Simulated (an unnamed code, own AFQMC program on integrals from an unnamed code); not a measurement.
# BSiH3 (singlet): AFQMC on the coupled-cluster ladder at scale of all distances = 1.000, cc-pVDZ, part 2 of 2

unnamed code, Gaussian basis, and an in-house AFQMC program on its integrals; all values are calculated; cc-pVDZ, frozen cores. The steps go on from the part before.

## 14. CCSDT(Q) on UHF

in.yaml

```yaml
crystal:
  periodic: [false, false, false]
  atoms:
    - {symbol: Si, position_ang: [-0.512185, -0.004428, 0.000432]}
    - {symbol: B, position_ang: [1.616305, 0.013972, -0.001364]}
    - {symbol: H, position_ang: [-1.033635, 1.392915, 0.002926]}
    - {symbol: H, position_ang: [-1.014422, -0.711482, 1.213822]}
    - {symbol: H, position_ang: [-1.016501, -0.707925, -1.214162]}
basis:
  gaussian: {orbitals: cc-pVDZ}
magnetization: {spin_polarized: true, initial_magnetization: 0}
correlation: {method: ccsdt_q, electrons: outside_noble_gas}
```

Command:

```sh
> dft run in.yaml --threads 1 --pin off --events-out ev --progress --plain --max-ram 1382MiB
```

Output, shortened:

```text
Functional definition: HF
  name "HF"
  cite "Fock, Z. Phys. 61, 126 (1930) doi:10.1007/BF01340294"
  parent pbe
[...]
901 factors; integrals over basis functions are off by at most 1.9e-7 eV
[...]
mean field -8577.57234223 eV, -315.2199694895 hartree, gradient 7.6e-12 eV, S^2 0.639615; 8 other end points of the search recorded, 0 dependent functions left out
determinant -8577.57234223 eV, -315.2199694895 hartree, with singles and doubles -8582.77654342 eV, -315.4112203558 hartree
determinant -8576.68501239 eV, -315.1873607195 hartree, with singles and doubles -8581.81446704 eV, -315.3758647010 hartree
determinant -8576.68497562 eV, -315.1873593682 hartree, with singles and doubles -8581.81437643 eV, -315.3758613710 hartree
determinant -8574.27375733 eV, -315.0987487304 hartree, with singles and doubles -8579.59791202 eV, -315.2944078063 hartree
determinant -8577.26346319 eV, -315.2086183944 hartree, with singles and doubles -8582.90707224 eV, -315.4160172014 hartree
6 core orbitals not correlated: weight in the atoms' cores, before any rotation towards them, 1.000 or more for the frozen orbitals, at most 0.000 for the correlated occupied ones
reference -8577.57234223 eV, -315.2199694895 hartree; 5, 5 occupied and 36, 36 virtual orbitals, 901 factors
second order -3.90875504 eV of doubles, -0.00000000 eV of singles
cycle   1  -4.72187207 eV  change   -8.1e-1 eV  update   8.4e-2
[...]
cycle  32  -5.51050090 eV  change    3.1e-7 eV  update   1.4e-7
perturbative correction -0.00892820 eV, -0.0003281055 hartree
Total energy: -8583.09177134 eV, -315.4228047680 hartree
```

It took 21 s on 1 thread of Intel Xeon 6975P-C (Granite Rapids), shared host; peak memory 0.37 GiB.

From the report: ⟨S²⟩ of the determinant 0.640 (pure singlet: 0.00); correlation -5.5194 eV; T1 0.127; largest double amplitude 0.14. The determinant is far from a pure spin state, so its energy mixes those of several spin states (harmless only where they are near-degenerate, as at dissociation).

## 15. Phaseless AFQMC, CISD trial on UHF

It reads the integrals that the CCSD(T) run on this determinant wrote.

Command:

```sh
> afqmc ham --method phaseless --trial cisd --walkers 60 --populations 1 --least-time 40 --time-step 0.005 --steps-per-block 50 --equilibration-blocks 28 --max-blocks 300 --target-error 0.00038 --factor-cut 1e-05 --start spin_pure --seed 4870 --release-times 0.24,0.51,0.99,1.62,2.4 --release-step 0.03 --release-every 4 --taylor-order 6
```

Output:

```text
orbitals 41  electrons 5 5  factors 307 of 444
reference energy -315.21996838 Eh
CCSD correlation -0.19565874 Eh in 20 cycles, weight of the determinant in the CISD state 0.6552
energy of the start -315.370867 Eh
 block  time / (1/Eh)  mean weight  energy / Eh
     1     0.250  0.9982  -315.387229
     2     0.500  1.0005  -315.395989
     3     0.750  1.0004  -315.403094
     4     1.000  1.0014  -315.407833
     5     1.250  0.9995  -315.411691
     6     1.500  0.9986  -315.408828
     7     1.750  0.9976  -315.416243
     8     2.000  0.9978  -315.418800
     9     2.250  1.0015  -315.424378
    10     2.500  1.0007  -315.418602
    17     4.250  1.0000  -315.419958
    25     6.250  1.0007  -315.422513
    33     8.250  1.0026  -315.419087
    41    10.250  1.0012  -315.419642
    49    12.250  1.0007  -315.414062
    57    14.250  1.0008  -315.417175
    65    16.250  1.0013  -315.424362
    73    18.250  1.0000  -315.411773
    81    20.250  1.0004  -315.422522
    89    22.250  1.0014  -315.424499
    97    24.250  1.0014  -315.425608
   105    26.250  0.9990  -315.425843
   113    28.250  1.0004  -315.416804
   121    30.250  1.0025  -315.421738
   129    32.250  1.0026  -315.420171
   137    34.250  0.9995  -315.426108
   145    36.250  1.0011  -315.421085
   153    38.250  0.9991  -315.418764
   161    40.250  0.9985  -315.413871
   169    42.250  0.9997  -315.425263
   177    44.250  1.0012  -315.415583
   185    46.250  0.9978  -315.417448
   193    48.250  0.9987  -315.462808
   201    50.250  0.9991  -315.423875
   209    52.250  0.9985  -315.425774
   217    54.250  1.0019  -315.416756
   225    56.250  1.0014  -315.423865
   233    58.250  0.9999  -315.424870
   241    60.250  1.0032  -315.419290
   249    62.250  0.9997  -315.419776
   257    64.250  0.9981  -315.429734
   265    66.250  1.0003  -315.429034
   273    68.250  0.9993  -315.426589
   281    70.250  1.0009  -315.419091
   289    72.250  1.0015  -315.418091
   297    74.250  0.9998  -315.420266
   305    76.250  0.9998  -315.414053
   313    78.250  0.9991  -315.415710
   321    80.250  1.0014  -315.416369
blocks merged  error / Eh  count
     1  0.000404  300
     2  0.000527  150
     4  0.000621  75
     8  0.000699  37
    16  0.000924  18
    32  0.000954  9
released: time / (1/Eh)  energy / Eh  error  mean overlap
  0.24  -315.423159  0.000988  1.0008
  0.51  -315.423040  0.000808  1.0032
  0.99  -315.422799  0.000603  0.9959
  1.62  -315.423496  0.000893  0.9777
  2.40  -315.424551  0.000927  0.9584
energy -315.422487 +/- 0.000924 Eh
```

Energy -8583.0831 ± 0.0252 eV. The run doesn't count as converged. Caveats: constraint bias not in the error; error not settled; error above the target.

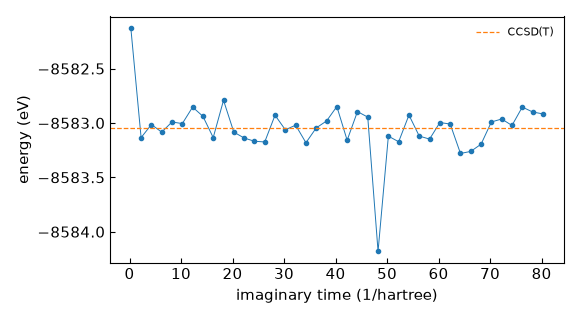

Block energies along the walk.

## 16. Phaseless AFQMC, single-determinant trial on UHF

It reads the integrals that the CCSD(T) run on this determinant wrote.

Command:

```sh
> afqmc ham --method phaseless --trial hf --walkers 120 --populations 1 --least-time 40 --time-step 0.005 --steps-per-block 20 --equilibration-blocks 112 --max-blocks 600 --target-error 0.00114 --factor-cut 1e-05 --start spin_pure --seed 1289 --taylor-order 6
```

Output:

```text
orbitals 41  electrons 5 5  factors 307 of 444
reference energy -315.21996838 Eh
CCSD correlation -0.19565874 Eh in 20 cycles, weight of the determinant in the CISD state 0.6552
energy of the start -315.222378 Eh
 block  time / (1/Eh)  mean weight  energy / Eh
     1     0.100  1.0009  -315.253394
     2     0.200  1.0014  -315.283078
     3     0.300  0.9996  -315.303960
     4     0.400  0.9998  -315.318933
     5     0.500  1.0022  -315.328348
     6     0.600  1.0007  -315.342357
     7     0.700  1.0006  -315.354045
     8     0.800  1.0008  -315.363624
     9     0.900  0.9990  -315.369395
    10     1.000  1.0011  -315.377790
    18     1.800  0.9996  -315.398575
    35     3.500  1.0010  -315.422610
    52     5.200  1.0000  -315.430505
    69     6.900  0.9995  -315.418328
    86     8.600  0.9987  -315.452278
   103    10.300  0.9997  -315.405546
   120    12.000  0.9996  -315.404305
   137    13.700  0.9971  -315.423301
   154    15.400  0.9996  -315.426412
   171    17.100  1.0007  -315.426115
   188    18.800  0.9993  -315.438911
   205    20.500  0.9984  -315.419963
   222    22.200  0.9992  -315.427220
   239    23.900  0.9997  -315.427178
   256    25.600  0.9989  -315.420891
   273    27.300  1.0004  -315.423216
   290    29.000  1.0001  -315.413907
   307    30.700  0.9991  -315.410574
   324    32.400  0.9996  -315.412413
   341    34.100  0.9999  -315.407907
   358    35.800  1.0004  -315.457894
   375    37.500  0.9997  -315.427819
   392    39.200  0.9991  -315.437294
   409    40.900  1.0007  -315.422932
   426    42.600  1.0006  -315.424494
   443    44.300  0.9997  -315.423985
   460    46.000  1.0007  -315.413774
   477    47.700  0.9998  -315.418499
   494    49.400  0.9992  -315.427274
   511    51.100  0.9989  -315.417738
   528    52.800  0.9990  -315.408444
   545    54.500  1.0004  -315.417371
   562    56.200  0.9989  -315.434852
   579    57.900  1.0012  -315.401229
   596    59.600  1.0011  -315.420043
   613    61.300  0.9994  -315.417282
   630    63.000  0.9989  -315.414562
   647    64.700  0.9998  -315.433038
   664    66.400  1.0015  -315.411131
   681    68.100  1.0002  -315.400612
   698    69.800  1.0000  -315.406066
blocks merged  error / Eh  count
     1  0.000469  600
     2  0.000633  300
     4  0.000829  150
     8  0.001096  75
    16  0.001384  37
    32  0.001679  18
    64  0.002107  9
energy -315.420561 +/- 0.001679 Eh
```

Hardware: 1 thread of Intel Xeon 6975P-C (Granite Rapids), shared host.

Energy -8583.0307 ± 0.0457 eV. Caveats: constraint bias not in the error. The error still grows with block length (0.0377 to 0.0573 eV), so the bar may be too small.

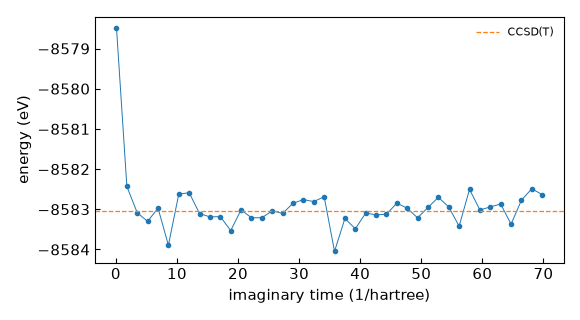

Block energies along the walk.

## 17. Free-projection AFQMC, CISD trial on UHF

It reads the integrals that the CCSD(T) run on this determinant wrote.

Command:

```sh
> afqmc ham --method free --trial cisd --walkers 60 --time-step 0.03 --max-blocks 80 --target-error 0.00038 --factor-cut 1e-05 --seed 9066 --times 0,0.21,0.42,0.81,1.2,1.8,2.4,3 --taylor-order 8
```

Output:

```text
orbitals 41  electrons 5 5  factors 307 of 444
reference energy -315.21996838 Eh
CCSD correlation -0.19565874 Eh in 20 cycles, weight of the determinant in the CISD state 0.6552
repeat  energy at the last time / Eh  error
    10  -315.425535  0.002582
    20  -315.424553  0.001962
    30  -315.424487  0.001482
    40  -315.423170  0.001538
    50  -315.423524  0.001337
    60  -315.423434  0.001171
    70  -315.423169  0.001009
    80  -315.422949  0.000918
time / (1/Eh)  energy / Eh  error  mean overlap
  0.00  -315.415236  0.000283  1.5243
  0.21  -315.417580  0.000320  1.5187
  0.42  -315.418852  0.000371  1.5301
  0.81  -315.420142  0.000412  1.5386
  1.20  -315.421760  0.000477  1.5163
  1.80  -315.422096  0.000680  1.5279
  2.40  -315.421263  0.000685  1.5492
  3.00  -315.422949  0.000918  1.5102
energy -315.422949 +/- 0.000918 Eh
```

Energy -8583.0957 ± 0.0250 eV. Caveats: remainder of the start not in the error; start is not spin pure; error above the target.

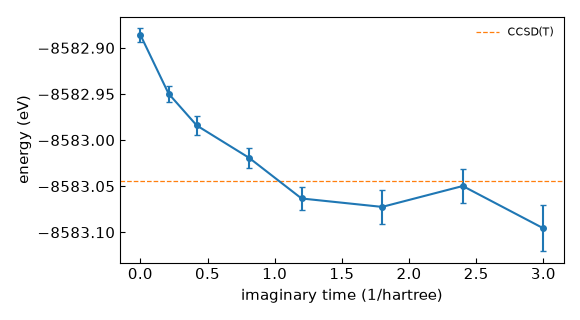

Energy against projection time, with error bars.

## 18. AFQMC on the ladder

On the RHF determinant, counted from CCSDT(Q) (a yardstick, not exact):

```csv
level,energy (eV),from CCSDT(Q) (kJ/mol),statistical error (kJ/mol)
HF,-8577.2634,+562.4,
MP2,-8581.5511,+148.7,
CCSD,-8582.9076,+17.8,
CCSD(T),-8583.0514,+3.9,
CCSDT(Q),-8583.0923,0.0,
"Phaseless AFQMC, CISD trial, step 0.005, 60 walkers",-8583.0295,+6.1,0.7
```

On the UHF determinant, counted from CCSDT(Q) (a yardstick, not exact):

```csv
level,energy (eV),from CCSDT(Q) (kJ/mol),statistical error (kJ/mol)
HF,-8577.5723,+532.5,
MP2,-8581.4810,+155.4,
CCSD,-8582.8965,+18.8,
CCSD(T),-8583.0441,+4.6,
CCSDT(Q),-8583.0918,0.0,
"Phaseless AFQMC, single-determinant trial, step 0.005, 120 walkers",-8583.0307,+5.9,4.4
"Free-projection AFQMC, CISD trial, step 0.03, 60 walkers",-8583.0957,-0.4,2.4
```

The functionals' totals stand on their own zeros and serve differences with other points: PBE -8592.433 eV; r2SCAN -8596.629 eV; PBE0 -8593.529 eV; B3LYP -8598.739 eV; wB97M-V -8596.757 eV; B2PLYP -8593.513 eV.

## 19. Summary of results

This closing draws on all 2 parts.

| quantity | value |
| --- | --- |
| CCSD(T) on RHF from CCSDT(Q) | +3.9 kJ/mol |
| Phaseless AFQMC, CISD trial on RHF from CCSDT(Q) | +6.1 ± 0.7 kJ/mol |
| CCSD(T) on UHF from CCSDT(Q) | +4.6 kJ/mol |
| Phaseless AFQMC, single-determinant trial on UHF from CCSDT(Q) | +5.9 ± 4.4 kJ/mol |
| Free-projection AFQMC, CISD trial on UHF from CCSDT(Q) | -0.4 ± 2.4 kJ/mol |

**Reading.** On RHF the phaseless walk with the CISD trial lies +6.1 kJ/mol from CCSDT(Q), 9 times its error bar. Free projection has no constraint; at the last time it gives -0.4 ± 2.4 kJ/mol, and from a start that isn't spin pure other spins can mix in. Error bars are statistical and leave out the constraint, the time step and what remains of the start.
